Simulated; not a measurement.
# CF (quartet): correlated methods under varied settings

What do other methods and options give for CF (quartet) at this geometry, and how long do they take?

The runs use an electronic-structure code, Gaussian basis; the settings change from run to run.

13 further runs of the same task are left out: 6 that didn't finish, 7 set aside as unsound or not needed. Runs told in other sessions of the task aren't counted.

## Step 1: The system

The geometry is a PBE0/def2-TZVP stationary point (not a proven minimum).

2 atoms, charge 0, spin multiplicity 4.

Atoms are counted from 1 here; the program's logs count them from 0.

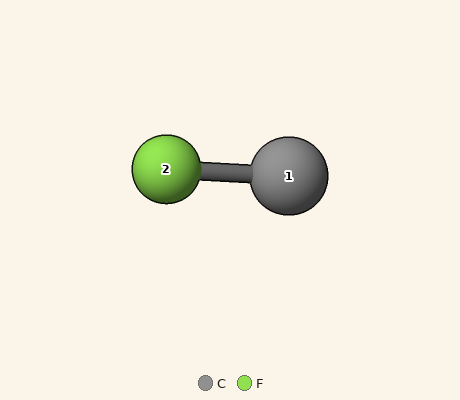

The geometry (carbon grey, fluorine green); atoms are numbered from 1 in the order of the file.

## Step 2: NEVPT4(SD)(9,6)/6-31G

in.yaml reads:

```yaml
crystal:
  periodic: [false, false, false]
  atoms:
    - {symbol: C, position_ang: [0.000000, 0.000000, 0.000000]}
    - {symbol: F, position_ang: [0.000000, 0.000000, 1.315900]}
basis:
  gaussian: {orbitals: 6-31G, point_charges: [{charge: -1.00, position_ang: [3.824, 0.309, -0.862]}]}
magnetization: {spin_polarized: false, initial_magnetization: 3}
correlation: {method: fic_nevpt4_sd, electrons: outside_noble_gas, active_space: {window: {electrons: 9, orbitals: 6}, states: [{multiplicity: 4, weights: [1, 1, 1]}]}}
```

Launch:

```console
$ dft run in.yaml --threads 1 --pin off --events-out ev --progress --plain --max-ram 2393MiB
```

Standard output:

```text
Functional definition: HF
  name "HF"
  cite "Fock, Z. Phys. 61, 126 (1930) doi:10.1007/BF01340294"
  parent pbe
  exchange = exact_x
  correlation = 0
345 factors; integrals over basis functions are off by at most 2.6e-8 eV
mean field evaluation 1: about -3727.7556 eV, gradient 1.4e1 eV
mean field evaluation 2: about -3727.7637 eV, gradient 1.4e1 eV
mean field evaluation 4: about -3729.4447 eV, gradient 2.6e0 eV
mean field evaluation 8: about -3729.4732 eV, gradient 4.5e-5 eV
mean field -3729.47322887 eV, -137.0556132331 hartree, gradient 8.7e-6 eV, S^2 3.750000; 0 other end points of the search recorded, 0 dependent functions left out
reference -3729.47322887 eV, -137.0556132331 hartree; 9, 6 occupied and 9, 12 virtual orbitals, 345 factors
state -3728.06183312 eV, -137.0037453963 hartree
state -3723.77211416 eV, -136.8461011320 hartree
state -3723.74923741 eV, -136.8452604270 hartree
state -3728.06183312 eV, -137.0037453963 hartree; corrected -3733.53320561 eV, -137.2048146263 hartree
state -3723.77211416 eV, -136.8461011320 hartree; corrected -3727.41694651 eV, -136.9800462503 hartree
state -3723.74923741 eV, -136.8452604270 hartree; corrected -3727.38532663 eV, -136.9788842413 hartree
Total energy: -3729.44515958 eV, -137.0545817060 hartree
```

Run time: 0.45 s. Hardware: 1 thread of Arm Neoverse V1, shared host.

From the report: 20 determinants; active occupations (of the averaged states) 2.00, 1.67, 1.66, 1.66, 1.01, 1.01.

## Step 3: CCSDT(Q) on ROHF/STO-3G

in.yaml reads:

```yaml
crystal:
  periodic: [false, false, false]
  atoms:
    - {symbol: C, position_ang: [0.000000, 0.000000, 0.000000]}
    - {symbol: F, position_ang: [0.000000, 0.000000, 1.315900]}
basis:
  gaussian: {orbitals: STO-3G}
magnetization: {spin_polarized: false, initial_magnetization: 3}
correlation: {method: ccsdt_q, electrons: valence, diis_vectors: 1}
```

Same command.

Standard output (excerpt; [...] marks lines left out):

```text
Functional definition: HF
  name "HF"
  cite "Fock, Z. Phys. 61, 126 (1930) doi:10.1007/BF01340294"
  parent pbe
[...]
149 factors; integrals over basis functions are off by at most 4.3e-8 eV
[...]
mean field -3679.90823248 eV, -135.2341332121 hartree, gradient 1.3e-6 eV, S^2 3.750000; 0 other end points of the search recorded, 0 dependent functions left out
2 core orbitals not correlated: weight in the atoms' cores, before any rotation towards them, 1.000 or more for the frozen orbitals, at most 0.000 for the correlated occupied ones
reference -3679.90823248 eV, -135.2341332121 hartree; 7, 4 occupied and 1, 4 virtual orbitals, 149 factors
second order -0.79655006 eV of doubles, -0.00349812 eV of singles
cycle   1  -0.97038997 eV  change   -1.7e-1 eV  update   5.1e-2
[...]
cycle  21  -1.16188210 eV  change    5.1e-7 eV  update   8.8e-7
perturbative correction 0.00100233 eV, 0.0000368349 hartree
Total energy: -3681.06911225 eV, -135.2767947570 hartree
```

It took 0.36 s on 1 thread of Arm Neoverse V1, shared host.

From the report: correlation -1.1609 eV; T1 0.014; largest double amplitude 0.07.

## Step 4: HF (ROHF)/def2-mTZVP

in.yaml reads:

```yaml
crystal:
  periodic: [false, false, false]
  atoms:
    - {symbol: C, position_ang: [0.000000, 0.000000, 0.000000]}
    - {symbol: F, position_ang: [0.000000, 0.000000, 1.315900]}
basis:
  gaussian: {orbitals: def2-mTZVP}
magnetization: {spin_polarized: false, initial_magnetization: 3}
hamiltonian: {xc: hf}
output: {forces: true, orbitals: {seedname: orbitals}}
```

The command is unchanged.

Standard output:

```text
Functional definition: HF
  name "HF"
  cite "Fock, Z. Phys. 61, 126 (1930) doi:10.1007/BF01340294"
  parent pbe
  exchange = exact_x
  correlation = 0
321 factors; integrals over basis functions are off by at most 1.7e-3 eV
mean field evaluation 1: about -3729.6379 eV, gradient 1.5e1 eV
mean field evaluation 2: about -3729.6424 eV, gradient 1.5e1 eV
mean field evaluation 4: about -3731.7687 eV, gradient 3.4e0 eV
mean field evaluation 8: about -3731.8276 eV, gradient 2.5e-1 eV
mean field -3731.82783251 eV, -137.1421433211 hartree, gradient 1.5e-5 eV, S^2 3.750000; 0 other end points of the search recorded, 0 dependent functions left out
the calculation of the forces begins
reference -3731.82783251 eV, -137.1421433211 hartree; 9, 6 occupied and 29, 32 virtual orbitals, 321 factors
Total energy: -3731.82783251 eV, -137.1421433211 hartree
Atom 0 at     0.000000     0.000000     0.000000 Å, force     0.000000     0.000000     0.142008 eV/Å
Atom 1 at     0.000000     0.000000     1.315900 Å, force    -0.000000    -0.000000    -0.142008 eV/Å
Dipole moment:    -0.000000     0.000000    -0.276133 e Å
```

Run time: 0.21 s. Hardware: 1 thread of Arm Neoverse V1, shared host.

## Step 5: NEVPT4(SD)(5,4)/6-31G

in.yaml reads:

```yaml
crystal:
  periodic: [false, false, false]
  atoms:
    - {symbol: C, position_ang: [0.000000, 0.000000, 0.000000]}
    - {symbol: F, position_ang: [0.000000, 0.000000, 1.315900]}
basis:
  gaussian: {orbitals: 6-31G}
magnetization: {spin_polarized: false, initial_magnetization: 3}
correlation: {method: fic_nevpt4_sd, electrons: outside_noble_gas, active_space: {window: {electrons: 5, orbitals: 4}}}
```

Launched as before.

Standard output:

```text
Functional definition: HF
  name "HF"
  cite "Fock, Z. Phys. 61, 126 (1930) doi:10.1007/BF01340294"
  parent pbe
  exchange = exact_x
  correlation = 0
202 factors; integrals over basis functions are off by at most 1.7e-4 eV
mean field evaluation 1: about -3727.6652 eV, gradient 1.3e1 eV
mean field evaluation 2: about -3727.6729 eV, gradient 1.3e1 eV
mean field evaluation 4: about -3729.3344 eV, gradient 2.3e0 eV
mean field evaluation 8: about -3729.3624 eV, gradient 5.0e-5 eV
mean field -3729.36238649 eV, -137.0515398511 hartree, gradient 8.1e-6 eV, S^2 3.750000; 0 other end points of the search recorded, 0 dependent functions left out
reference -3729.36238649 eV, -137.0515398511 hartree; 9, 6 occupied and 9, 12 virtual orbitals, 202 factors
state -3729.36238649 eV, -137.0515398511 hartree
state -3729.36238649 eV, -137.0515398511 hartree; corrected -3733.58598842 eV, -137.2067543591 hartree
WARN: 1 active orbitals are nearly empty or full. The corrections depend on them more than the energy does, and are more stable in an active space without them
Total energy: -3733.58598842 eV, -137.2067543591 hartree
```

It took 0.42 s on 1 thread of Arm Neoverse V1, shared host.

From the report: 2 determinants; active occupations 2.00, 1.00, 1.00, 1.00. The report marks this result as in doubt.

## Step 6: HF (UHF)/cc-pVDZ

in.yaml reads:

```yaml
crystal:
  periodic: [false, false, false]
  atoms:
    - {symbol: C, position_ang: [0.000000, 0.000000, 0.000000]}
    - {symbol: F, position_ang: [0.000000, 0.000000, 1.315900]}
basis:
  gaussian: {orbitals: cc-pVDZ}
magnetization: {spin_polarized: true, initial_magnetization: 3}
hamiltonian: {xc: hf}
output: {forces: true, orbitals: {seedname: orbitals}}
```

The command is unchanged.

Standard output:

```text
Functional definition: HF
  name "HF"
  cite "Fock, Z. Phys. 61, 126 (1930) doi:10.1007/BF01340294"
  parent pbe
  exchange = exact_x
  correlation = 0
262 factors; integrals over basis functions are off by at most 1.1e-3 eV
mean field evaluation 1: about -3728.1748 eV, gradient 1.3e1 eV
mean field evaluation 2: about -3728.1795 eV, gradient 1.3e1 eV
mean field evaluation 4: about -3730.2879 eV, gradient 3.8e0 eV
mean field evaluation 8: about -3730.6040 eV, gradient 3.2e-1 eV
mean field -3730.60553239 eV, -137.0972246201 hartree, gradient 8.1e-6 eV, S^2 3.754965; 0 other end points of the search recorded, 0 dependent functions left out
the calculation of the forces begins
reference -3730.60553239 eV, -137.0972246201 hartree; 9, 6 occupied and 19, 22 virtual orbitals, 262 factors
Total energy: -3730.60553239 eV, -137.0972246201 hartree
Atom 0 at     0.000000     0.000000     0.000000 Å, force    -0.000000    -0.000000    -0.052944 eV/Å
Atom 1 at     0.000000     0.000000     1.315900 Å, force     0.000000     0.000000     0.052944 eV/Å
Dipole moment:    -0.000000    -0.000000    -0.257045 e Å
```

It took 0.15 s on 1 thread of Arm Neoverse V1, shared host.

From the report: ⟨S²⟩ of the determinant 3.755 (pure quartet: 3.75).

## Step 7: MRCISD+Q(11,8)/6-31G

in.yaml reads:

```yaml
crystal:
  periodic: [false, false, false]
  atoms:
    - {symbol: C, position_ang: [0.000000, 0.000000, 0.000000]}
    - {symbol: F, position_ang: [0.000000, 0.000000, 1.315900]}
basis:
  gaussian: {orbitals: 6-31G}
magnetization: {spin_polarized: false, initial_magnetization: 3}
correlation: {method: fic_mrcisd_q, electrons: all, active_space: {window: {electrons: 11, orbitals: 8}}}
accuracy: high
scf: {lower_state_search: off}
```

The command is unchanged.

Standard output (excerpt; [...] marks lines left out):

```text
Functional definition: HF
  name "HF"
  cite "Fock, Z. Phys. 61, 126 (1930) doi:10.1007/BF01340294"
  parent pbe
[...]
355 factors; integrals over basis functions are off by at most 3.6e-9 eV
[...]
mean field -3729.36268490 eV, -137.0515508171 hartree, gradient 1.4e-8 eV, S^2 3.750000; 0 other end points of the search recorded, 0 dependent functions left out
reference -3729.36268490 eV, -137.0515508171 hartree; 9, 6 occupied and 9, 12 virtual orbitals, 355 factors
state -3730.43436909 eV, -137.0909344847 hartree
contracted CI cycle   1: correlation 0.00000000 eV, 0.0000000000 hartree, residual 2.01e1 eV
contracted CI cycle   2: correlation -3.05276311 eV, -0.1121869750 hartree, residual 3.82e0 eV
contracted CI cycle   3: correlation -3.19092213 eV, -0.1172642252 hartree, residual 9.46e-1 eV
contracted CI cycle   4: correlation -3.19957176 eV, -0.1175820935 hartree, residual 2.04e-1 eV
contracted CI cycle   5: correlation -3.19993511 eV, -0.1175954461 hartree, residual 4.34e-2 eV
contracted CI cycle   6: correlation -3.19994957 eV, -0.1175959777 hartree, residual 9.10e-3 eV
contracted CI cycle   7: correlation -3.19995035 eV, -0.1175960063 hartree, residual 1.91e-3 eV
contracted CI cycle   8: correlation -3.19995037 eV, -0.1175960071 hartree, residual 4.28e-4 eV
contracted CI cycle   9: correlation -3.19995037 eV, -0.1175960071 hartree, residual 6.80e-5 eV
contracted CI cycle  10: correlation -3.19995037 eV, -0.1175960071 hartree, residual 1.58e-5 eV
contracted CI cycle  11: correlation -3.19995037 eV, -0.1175960071 hartree, residual 3.44e-6 eV
state -3730.43436909 eV, -137.0909344847 hartree; corrected -3733.73629156 eV, -137.2122778973 hartree
Total energy: -3733.73629156 eV, -137.2122778973 hartree
Checks for a lower state left out: stability, starts, cluster_reference, orbital_swaps, neighbouring_geometries, increment
```

It took 1.3 s on 1 thread of Arm Neoverse V1, shared host.

From the report: 160 determinants; active occupations 2.00, 2.00, 2.00, 1.97, 1.00, 1.00, 1.00, 0.03.

## Step 8: CASSCF(3,4)/6-31G

in.yaml reads:

```yaml
crystal:
  periodic: [false, false, false]
  atoms:
    - {symbol: C, position_ang: [0.000000, 0.000000, 0.000000]}
    - {symbol: F, position_ang: [0.000000, 0.000000, 1.315900]}
basis:
  gaussian: {orbitals: 6-31G}
magnetization: {spin_polarized: false, initial_magnetization: 3}
correlation: {active_space: {window: {electrons: 3, orbitals: 4}, states: [{multiplicity: 4, weights: [0.5, 1, 1, 1]}], root: 0}}
scf: {lower_state_search: light}
```

Same command.

Standard output:

```text
Functional definition: HF
  name "HF"
  cite "Fock, Z. Phys. 61, 126 (1930) doi:10.1007/BF01340294"
  parent pbe
  exchange = exact_x
  correlation = 0
345 factors; integrals over basis functions are off by at most 2.6e-8 eV
mean field evaluation 1: about -3727.6652 eV, gradient 1.3e1 eV
mean field evaluation 2: about -3727.6731 eV, gradient 1.3e1 eV
mean field evaluation 4: about -3729.3347 eV, gradient 2.3e0 eV
mean field evaluation 8: about -3729.3627 eV, gradient 5.0e-5 eV
mean field -3729.36268488 eV, -137.0515508164 hartree, gradient 8.1e-6 eV, S^2 3.750000; 0 other end points of the search recorded, 0 dependent functions left out
reference -3729.36268488 eV, -137.0515508164 hartree; 9, 6 occupied and 9, 12 virtual orbitals, 345 factors
state -3728.82377061 eV, -137.0317460823 hartree
state -3720.65101992 eV, -136.7314030341 hartree
state -3720.65101992 eV, -136.7314030340 hartree
state -3711.39427081 eV, -136.3912237790 hartree
Total energy: -3728.82377061 eV, -137.0317460823 hartree
```

Run time: 0.15 s. Hardware: 1 thread of Arm Neoverse V1, shared host.

From the report: 4 determinants; active occupations (of the averaged states) 0.86, 0.71, 0.71, 0.71.

## Step 9: CCSDT on UHF/6-31G

in.yaml reads:

```yaml
crystal:
  periodic: [false, false, false]
  atoms:
    - {symbol: C, position_ang: [0.000000, 0.000000, 0.000000]}
    - {symbol: F, position_ang: [0.000000, 0.000000, 1.315900]}
basis:
  gaussian: {orbitals: 6-31G, point_charges: [{charge: 1.00, position_ang: [4.537, -0.854, 0.138]}]}
magnetization: {spin_polarized: true, initial_magnetization: 3}
correlation: {method: ccsdt, electrons: all}
```

Same command.

Standard output (excerpt; [...] marks lines left out):

```text
Functional definition: HF
  name "HF"
  cite "Fock, Z. Phys. 61, 126 (1930) doi:10.1007/BF01340294"
  parent pbe
[...]
345 factors; integrals over basis functions are off by at most 2.6e-8 eV
[...]
mean field -3729.41820416 eV, -137.0535911123 hartree, gradient 1.9e-6 eV, S^2 3.755082; 0 other end points of the search recorded, 0 dependent functions left out
reference -3729.41820416 eV, -137.0535911123 hartree; 9, 6 occupied and 9, 12 virtual orbitals, 345 factors
second order -4.12484293 eV of doubles, -0.00000000 eV of singles
cycle   1  -4.10671537 eV  change    1.8e-2 eV  update   6.1e-2
[...]
cycle  16  -4.35804458 eV  change   -4.3e-7 eV  update   4.0e-7
Total energy: -3733.77624874 eV, -137.2137462968 hartree
```

Run time: 1.4 s. Hardware: 1 thread of Arm Neoverse V1, shared host.

From the report: ⟨S²⟩ of the determinant 3.755 (pure quartet: 3.75); correlation -4.3580 eV; T1 0.012; largest double amplitude 0.04.

## Step 10: BCCD on ROHF/aug-cc-pVDZ

in.yaml reads:

```yaml
crystal:
  periodic: [false, false, false]
  atoms:
    - {symbol: C, position_ang: [0.000000, 0.000000, 0.000000]}
    - {symbol: F, position_ang: [0.000000, 0.000000, 1.315900]}
basis:
  gaussian: {orbitals: aug-cc-pVDZ}
magnetization: {spin_polarized: false, initial_magnetization: 3}
correlation: {method: bccd, electrons: valence}
output: {forces: true}
```

Launched as before.

Standard output (excerpt; [...] marks lines left out):

```text
Functional definition: HF
  name "HF"
  cite "Fock, Z. Phys. 61, 126 (1930) doi:10.1007/BF01340294"
  parent pbe
[...]
451 factors; integrals over basis functions are off by at most 4.2e-4 eV
[...]
mean field -3730.83621557 eV, -137.1057020705 hartree, gradient 1.6e-6 eV, S^2 3.750000; 0 other end points of the search recorded, 0 dependent functions left out
2 core orbitals not correlated: weight in the atoms' cores, before any rotation towards them, 1.000 or more for the frozen orbitals, at most 0.000 for the correlated occupied ones
reference -3730.83621557 eV, -137.1057020705 hartree; 7, 4 occupied and 37, 40 virtual orbitals, 451 factors
second order -6.94929101 eV of doubles, -0.04849091 eV of singles
cycle   1  -7.05147638 eV  change   -5.3e-2 eV  update   6.9e-2
[...]
cycle  12  -7.26737694 eV  change   -4.5e-6 eV  update   2.6e-6
[...]
Total energy: -3738.10359250 eV, -137.3727732469 hartree
Atom 0 at     0.000000     0.000000     0.000000 Å, force    -0.000000     0.000000    -1.456129 eV/Å
Atom 1 at     0.000000     0.000000     1.315900 Å, force    -0.000000     0.000000     1.456129 eV/Å
Dipole moment:     0.000000    -0.000000    -0.156127 e Å
```

Run time: 3.6 s. Hardware: 1 thread of Arm Neoverse V1, shared host.

From the report: correlation -7.2674 eV; largest double amplitude 0.03.

## Step 11: The runs in one table

Where basis and cores are those of an earlier FCI/6-31G run (-3733.7381 eV), and the records show the same count of frozen orbitals and kind of state, the miss against it is given; a blank cell means that this couldn't be shown. † marks a result that the program doubts.

| level | correlated | functions | energy (eV) | from FCI (meV) | time |
| --- | --- | --- | --- | --- | --- |
| NEVPT4(SD)(9,6)/6-31G (mean of several states, beside a point charge) | outside noble gas | 18 | -3729.4452 |  | 0.45 s |
| CCSDT(Q) on ROHF/STO-3G | valence | 10 | -3681.0691 |  | 0.36 s |
| HF (ROHF)/def2-mTZVP |  | 38 | -3731.8278 |  | 0.21 s |
| NEVPT4(SD)(5,4)/6-31G † | outside noble gas | 18 | -3733.5860 | 152.1 | 0.42 s |
| HF (UHF)/cc-pVDZ |  | 28 | -3730.6055 |  | 0.15 s |
| MRCISD+Q(11,8)/6-31G | all | 18 | -3733.7363 |  | 1.3 s |
| CASSCF(3,4)/6-31G (lowest root of an average) |  | 18 | -3728.8238 |  | 0.15 s |
| CCSDT on UHF/6-31G (beside a point charge) | all | 18 | -3733.7762 |  | 1.4 s |
| BCCD on ROHF/aug-cc-pVDZ | valence | 46 | -3738.1036 |  | 3.6 s |

## Step 12: Results

| quantity | value |
| --- | --- |
| runs | 9 |
| quickest | HF (UHF)/cc-pVDZ, 0.15 s |
| slowest | BCCD on ROHF/aug-cc-pVDZ, 3.6 s |

Total energies in different bases, with other cores or another treatment of relativity can't be set against each other. BCCD on ROHF/aug-cc-pVDZ took 24 times as long as HF (UHF)/cc-pVDZ; the jobs differ in more than the method.
